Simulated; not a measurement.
# SiC (P6_3mc): V_Si-V_C (Si site 2) axial, q = 0, part 2 of 2

How does the lattice of SiC (P6_3mc) respond to V_Si-V_C (Si site 2) axial at charge 0, and which states lie at the filling edge? The model is a cell of 96 host atoms with 1 Si and 1 C taken out.

Plane-wave PAW DFT, PBE; relaxation and single points of a defect supercell.

So far: Set-up; Relaxing the atoms, PBE.

**3. Levels and charges at this geometry**

Level of this step: plane-wave PAW DFT, PBE; single point of a neutral defect supercell on the structure relaxed with PBE.

This run also reports how far each state near the gap is spread, and the spin density at the nuclei.

Contents of q0_M2.point/input.yaml:

```yaml
crystal:
  checkpoint: "../q0_M2.relax_smeared.run"
  host: checkpoint
basis:
  ecutwfc: 420
  xc_grid: 2
hamiltonian:
  xc: pbe
kpoints:
  mp_grid: { grid: [1, 1, 1] }
magnetization:
  spin_polarized: true
  initial_magnetization: 2
  spin_locking: { lock_magnetization: hard }
scf:
  occupations: { method: fermi_dirac, width: 0.01 }
  max_iter: 60
output:
  forces: true
  eigenvalues: true
  charged_corrections:
    epsilon: [7.02, 7.02, 7.32]
    static_epsilon: [10.34, 10.34, 11.03]
    defect_position: [0.666667, 0.5, 0.843921]
  eigenstates: { localisation: true }
  populations: true
  efg: {}
  band_densities: [{ bands: [v1, v1] }, { bands: [c1, c1] }]
  write_density: true
  write_potential: true
  volumetric_format: npy
checkpoint:
  read: "../q0_M2.relax_smeared.run"
  write: "../q0_M2.point.run"
  compress: false
  write_wavefunctions: false
  write_every: 100000
```

Run with:

```
dft run input.yaml --threads 4 --pin off --max-ram 9420MiB --backend cpu --events-out ev --progress --plain --runs-dir out
```

Numbers of over 12 decimals in the logs are rounded to 6 here.

Log:

```text
[...]
Warning: the atoms were moved onto the symmetric positions of the space group found under crystal.symmetry.tolerance 1.0e-5 (fractional; [...]
Warning: at least one further symmetry operation maps every atom of the structure, as the run holds it, onto an atom to within 4.01e-5 (fractional), and is not used: no operation is sought that the atoms, as the run holds them, miss by more than 2.00e-5, [...]
Warning: checkpoint.read: the run can stay near the saved state's solution: 35 site(s) moved relative to the saved geometry (max |Δs| = 7.563e-6 fractional); [...]
crystal.checkpoint: the structure is that of <dir>, a `relax` run, at its step 6: its result, under pbe at a charge of 0 e; 94 atoms read, 0 with a starting moment; crystal.structure_sha256 for this input is
[...]
Crystal: 94 atoms, lattice volume = 1007.783 Å³
Basis set: ecut = 420 eV, 19671 PW (Γ), exchange–correlation on 144×144×144 points (8 copies of the dense FFT grid, shifted against one another)
Bands: 283, of which v1, the nominal top of the filled ones, is band 188 counted from 1 (187 counted from 0)
Symmetry: 2 space group operations
[...]
k-points: 1
[...]
Starting moments: Σ|m| = 2 μB on 94 of 94 sites; this step starts from the density that it was given
[...]
iter 1 solved again at ethr=9.53e-8 eV; its pass at ethr=3.10e-3 eV (dr2=3.58e-4 eV) is discarded
SCF iter   1: F=—  HF=-41688.593717 eV  |F-HF|=—  |Δ(HF+E_count)|=         —  Δρ=1.42e-6 (↑1.42e-6 ↓1.42e-6)  dr2=9.53e-9  dr2_m=1.68e-8  M=2.000 μB ∫|m|=2.170 μB  β_m=0.30  ethr=9.53e-8  ⟨swp⟩=8.0  Hψ=4950  notcnv=0
eigensolver tolerance schedule: the retry pair's looser diagonalisation over-reported the residual by 37598.77 of it (diagonalisation noise at an unbounded share of the residual, at the tolerance the schedule requests for it); [...]
[...]
SCF iter   2: F=—  HF=-41688.594695 eV  |F-HF|=—  |Δ(HF+E_count)|=   9.78e-4  Δρ=9.80e-7 (↑9.78e-7 ↓9.80e-7)  dr2=3.64e-9  dr2_m=8.24e-9  M=2.000 μB ∫|m|=2.170 μB  β_m=0.54  ethr=2.53e-12  ⟨swp⟩=12.0  Hψ=4418  notcnv=0
SCF iter   3: F=-41688.594695 eV  HF=-41688.594695 eV  |F-HF|=5.82e-10  |Δ(HF+E_count)|=   1.32e-8  Δρ=2.99e-7 (↑2.99e-7 ↓2.96e-7)  dr2=1.94e-9  dr2_m=4.91e-10  M=2.000 μB ∫|m|=2.170 μB  ethr=1.00e-12  ⟨swp⟩=7.0  Hψ=2426  notcnv=0
SCF 1 converged in 3 iterations: F = -41688.594695 eV  dr2 = 1.94e-9
[...]
SCF converged after 3 iterations
Magnetization: 2.0000 μB (189.0000 up, 187.0000 down)
Absolute magnetization: 2.1729 μB (∫|ρ↑−ρ↓|, with the PAW one-centre terms)
[...]
Per-site moments (μB) at R_I (Å): [(-0.000164676, 0.781682), (-0.00016466, 0.781684), (8.808920974293126e-5, 0.780557), [... 91 left out ...]
Free energy (F): -41688.594695 eV
[...]
Internal energy: -41688.594695 eV  (E = F + TS)
E sigma→0 (E₀):  -41688.594695 eV
Fermi energy:    9.984469 (↑ 10.327270, ↓ 9.813466) eV
[...]
--- Forces (eV/Å), atoms counted from 1 ---
  atom   1  Si     0.00032398     0.00003946     0.00041740
  atom   2  Si    -0.00017328     0.00013546     0.00040151
  [... 6 atoms left out ...]
  atom   9  Si    -0.00089222     0.00194772    -0.00073866
  [... 14 atoms left out ...]
  atom  24  C      0.00163960     0.00241575     0.00028112
  [... 34 atoms left out ...]
  atom  59  Si    -0.00235175     0.00135779     0.00093336
  [... 5 atoms left out ...]
  atom  65  C     -0.00083362     0.00048129     0.00269458
  [... 4 atoms left out ...]
  atom  70  C     -0.00136108     0.00184352     0.00025006
  [... 10 atoms left out ...]
  atom  81  Si     0.00135260    -0.00008929     0.00098029
  [... 1 atom left out ...]
  atom  83  Si     0.00075363    -0.00112674     0.00098029
  [... 3 atoms left out ...]
  atom  87  C      0.00110861     0.00042793     0.00266339
  [... 1 atom left out ...]
  atom  89  C      0.00018370    -0.00117405     0.00266339
  [... 3 atoms left out ...]
  atom  93  C      0.00314016     0.00021812     0.00020754
  [... 1 atom left out ...]
  max |Σ_I F_I| component: 1.39e-5 eV/Å
--- PAW observables at the nuclei: V_zz in 10²¹ V/m², potentials from the cell's mean, atoms counted from 1 ---
  [... 16 lines on atoms farther from the defect left out ...]
  atom   9  Si V_zz =    -2.170133   η = 0.3473   by run symmetry: allowed
            electrostatic potential = -1361.773011 V   contact ρ = 12806.939616 e/Å³   contact ρ_s (e/Å³): all electrons -0.096522, valence -0.094232
  [... 28 lines on atoms farther from the defect left out ...]
  atom  24  C  V_zz =    +0.851257   η = 0.4005   by run symmetry: allowed
[...]
atom  59  Si V_zz =    +6.280187   η = 0.0102   by run symmetry: allowed
[...]
atom  65  C  V_zz =    +1.993320   η = 0.1017   by run symmetry: allowed
[...]
atom  70  C  V_zz =    +0.850784   η = 0.4010   by run symmetry: allowed
[...]
atom  81  Si V_zz =    +6.272255   η = 0.0100   by run symmetry: allowed
[...]
atom  83  Si V_zz =    +6.272255   η = 0.0100   by run symmetry: allowed
[...]
atom  87  C  V_zz =    +1.993591   η = 0.1016   by run symmetry: allowed
[...]
atom  89  C  V_zz =    +1.993591   η = 0.1016   by run symmetry: allowed
[...]
atom  93  C  V_zz =    +0.851108   η = 0.4006   by run symmetry: allowed
[...]
--- Band table (eV) ---
[...]
--- Löwdin populations: 94 sites ---
  site symbol       q [e]    m [muB]
     0     Si      2.9389    -0.0011
     1     Si      2.9389    -0.0011
  [... 6 atoms left out ...]
     8     Si      2.9397    -0.0098
  [... 14 atoms left out ...]
    23      C      4.9546     0.0042
  [... 34 atoms left out ...]
    58     Si      3.1467     0.0065
  [... 5 atoms left out ...]
    64      C      4.8661     0.5303
  [... 4 atoms left out ...]
    69      C      4.9546     0.0042
  [... 10 atoms left out ...]
    80     Si      3.1469     0.0065
  [... 1 atom left out ...]
    82     Si      3.1469     0.0065
  [... 3 atoms left out ...]
    86      C      4.8661     0.5303
  [... 1 atom left out ...]
    88      C      4.8661     0.5303
  [... 3 atoms left out ...]
    92      C      4.9546     0.0042
  [... 1 atom left out ...]
  spilling = 0.009910 (of n_electrons = 376.000000)
--- Band densities, each state counted as filled ---
  window                                       electrons  max residual (eV)  cut levels
  bands: [v1, v1]                    1.000000 + 1.000000             1.0e-4           2
  bands: [c1, c1]                    1.000000 + 1.000000             1.0e-4           2
```

The job ended after 30 s (4 threads of Arm Neoverse V2, shared host; peak memory 1.7 GiB).

States next to the filling edge at the first k-point, on the run's own zero (eigenstates.tsv). The participation number counts the atoms that a state is spread over, of 94; bands count from 0.

```tsv
spin	band	energy (eV)	occupation	participation	largest share on	share
down	181	8.415	1.00	45.1	C88	0.05
down	182	8.415	1.00	45.1	C18	0.05
down	183	8.899	1.00	53.0	C91	0.04
down	184	8.899	1.00	53.0	C67	0.04
down	185	8.966	1.00	71.9	C18	0.02
down	186	9.227	1.00	11.8	C65	0.16
down	187	10.407	0.00	6.3	C65	0.36
down	188	10.407	0.00	6.3	C87	0.27
down	189	11.118	0.00	23.7	Si59	0.14
down	190	11.119	0.00	23.8	Si81	0.12
down	191	11.322	0.00	67.9	Si4	0.02
up	183	8.640	1.00	20.9	C65	0.11
up	184	8.844	1.00	49.9	C91	0.04
up	185	8.844	1.00	49.9	C67	0.04
up	186	8.952	1.00	70.0	C13	0.02
up	187	9.562	1.00	7.0	C65	0.34
up	188	9.562	1.00	7.0	C87	0.26
up	189	11.093	0.00	19.3	Si59	0.16
up	190	11.093	0.00	19.3	Si81	0.14
up	191	11.316	0.00	68.5	Si4	0.02
up	192	11.441	0.00	33.6	Si59	0.12
up	193	11.441	0.00	33.6	Si81	0.09
```

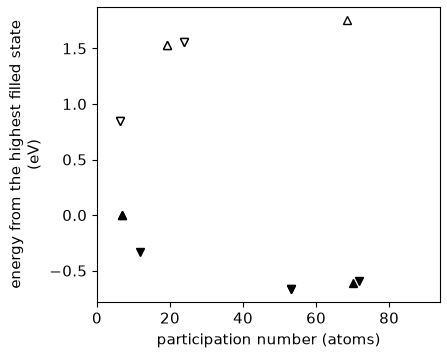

States next to the filling edge at the first k-point: energy against spread. Filled marks are occupied, open marks empty; triangles up and down are the spins.

Under PBE at the zone centre alone, the highest filled state is spin up, spread over 7 of 94 atoms, and the lowest empty one, 0.85 eV above it, is spin down, spread over 6 of 94 atoms.

Valence electrons by atom (Löwdin), nearest atoms first, with the excess over far atoms of the same element, which can also hold differences between inequivalent host sites (the log counts sites from 0):

```tsv
atom	distance from the centre (Å)	electrons	excess
Si81	2.40	3.147	0.199
Si59	2.41	3.147	0.199
Si83	2.41	3.147	0.199
C87	2.51	4.866	-0.108
C65	2.51	4.866	-0.108
C89	2.52	4.866	-0.108
C24	3.20	4.955	-0.019
C93	3.20	4.955	-0.019
```

The largest moments in the atoms' spheres: C89 0.28, C87 0.28, C65 0.28, C16 0.03, C42 0.03, C41 0.03 μB.

Contact couplings A = (2/3) μ0 ge μB gN μN ρs / (2S h), for each element's most abundant magnetic isotope:

```tsv
atom	isotope	distance from the centre (Å)	contact spin density (e/Å³)	A (MHz)
C65	13C	2.51	0.648	54.0
C87	13C	2.51	0.648	54.0
C89	13C	2.52	0.648	54.0
Si73	29Si	3.89	-0.146	9.6
Si75	29Si	3.90	-0.146	9.6
Si50	29Si	3.89	-0.146	9.6
Si9	29Si	3.21	-0.0965	6.4
Si31	29Si	3.22	-0.0965	6.4
Si79	29Si	3.21	-0.0965	6.4
Si80	29Si	3.22	-0.0965	6.4
```

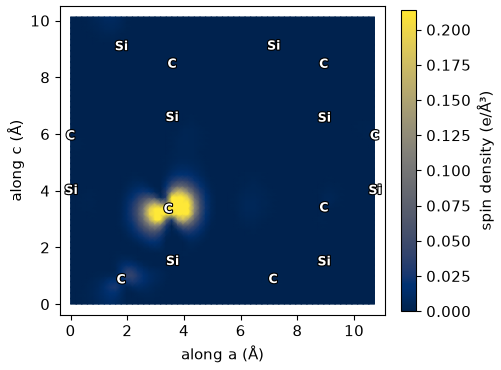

Spin density in the ac plane at fractional y = 0.500, through the centre, with atoms of Si and C within 0.45 Å of it.

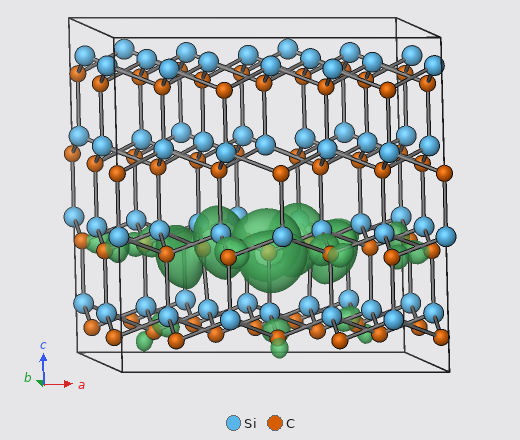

Surface of spin density = 0.015 e/Å³, which holds about 70 % of the integral of its size.

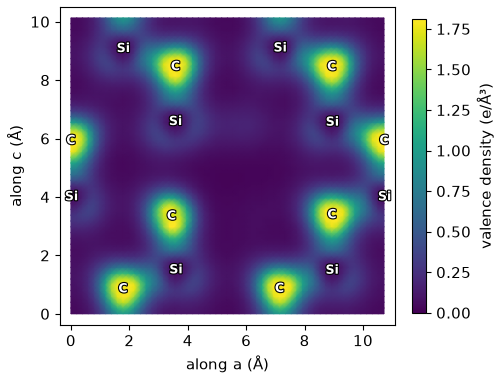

Valence density in the ac plane at fractional y = 0.500, through the centre, with atoms of Si and C within 0.45 Å of it. It is the smooth field of the valence electrons, not physical close to the nuclei.

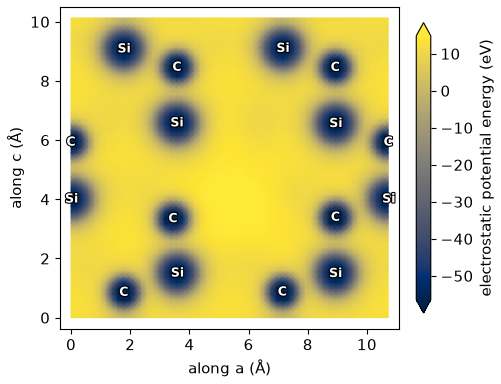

Electrostatic potential energy in the ac plane at fractional y = 0.500, through the centre, with atoms of Si and C within 0.45 Å of it. With pseudopotentials it is smooth inside the atoms' cores, unlike the true potential.

From the caveats of place-levels on the PBE run of this state at the zone centre alone, each cut to its opening words:

- charge 0 (2 μB): its only k-point is the zone centre, where a defect's energies can be off by tenths of an eV or more
- charge 0 (2 μB): flagged: stability check not made

**4. Outcome**

| Item | Value |
| --- | --- |
| charge | 0 |
| total moment | 2.00 μB, locked in the input |
| energy gained in the first finished relaxation of this state as set up | 3.29 eV, from the randomly displaced start |
| largest displacement from the ideal sites | 0.13 Å |
| atoms nearest to the centre | Si 2.40, Si 2.41, Si 2.41, C 2.51, C 2.51, C 2.52 Å |
| highest filled state at the first k-point | spin up, spread over 7 of 94 atoms |
| lowest empty state at the first k-point | 0.85 eV above it, spin down, spread over 6 of 94 atoms |
| largest contact hyperfine coupling | 54 MHz (13C, C65) |

In words: At charge 0 the cell relaxes by 3.29 eV from its start (a figure that depends in part on that start) in its first finished relaxation; after the last one (PBE) atoms stand up to 0.13 Å from the ideal sites; at the first k-point the highest filled state is spread over 7 of 94 atoms and the lowest empty one lies 0.85 eV above it. place-levels (PBE) holds charge 0 at 2 μB. The energy fell by 3.290 eV from the randomly displaced start; against the sites as typed, C89 ends farthest off, by 0.13 Å, once the mean shift is taken out. Limits: sampling at the zone centre alone can move energies of charged and open-shell states by tenths of an eV or more in cells of this size; PBE makes the gap too small and tends to spread out bound carriers.

[Logs are printed without paths, hosts, clocks, repeated set-up lines and the standing remarks that a program may print on its own settings, such as how far it seeks lower states.]

[Hosts, paths, dates, database ids (printed as entryN), source tags and the programs' standing remarks are cut or masked in the printed files.]

[A defect's name tells the site on which it was built; relaxed atoms can leave that site.]

[For some hosts the program warned that the k-mesh of the response run may be too coarse for force constants and the static dielectric constant; such warnings are not shown here.]
